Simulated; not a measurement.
# How the atoms sit in TiBrO

TiBrO in the orthorhombic space group Pmmn; a = 3.344 Å, b = 4.022 Å and c = 8.148 Å. The picture shows the structure after relaxing cell and atoms with PBEsol.

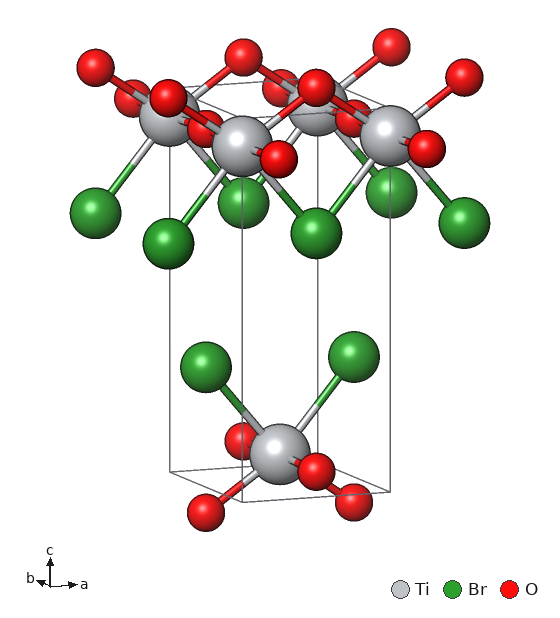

The frame is the conventional cell. Atoms beyond the cell are drawn where they complete the neighbours of those inside.

**By how many Br or O atoms is Ti surrounded, and in which shape?** Four O and two Br, at the corners of a distorted octahedron, four at 2.01–2.02 Å and two at 2.57 Å.

**And seen from Br: to which atoms is it bound?** To two Ti.

Measured cost: 19 min on 4 threads of Arm Neoverse V1, shared host (cell relaxation, PBEsol, TiBrO, 12 atoms, k-mesh 4×8×4, cutoff 1142.9 eV).
